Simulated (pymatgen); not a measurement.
# Site occupancy in a powder pattern: Fe for Co in ZnCo₂S₄

ZnCo₂S₄, cubic, space group Fd3̄m (No. 227); a = 9.625 Å (computed by DFT). Kinematic patterns for neutrons of 1.225 Å, with 40 % of the Co atoms replaced at random by Fe. Each pattern is scaled to its strongest line.

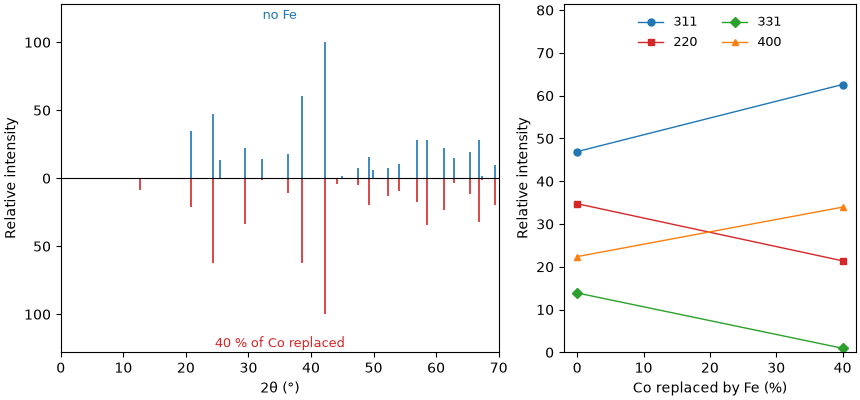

(311) at 24.37° changes most, from 47 % of the strongest line to 63 %. For neutrons Co has a scattering length of 2.5 fm and Fe one of 9.4 fm, so the site's average goes to 5.3 fm. The cell was kept fixed, so the lines stay where they are; in a real solid solution the lattice constants would change too and shift them. Whether ZnCo₂S₄ takes this structure at room conditions isn't tested here.

Run times and hardware (pymatgen, neutron powder pattern, ZnCo2S4): 2 runs, 2.4 to 2.5 s each, on 1 thread of AMD EPYC 7R43 (Zen 3), shared host.
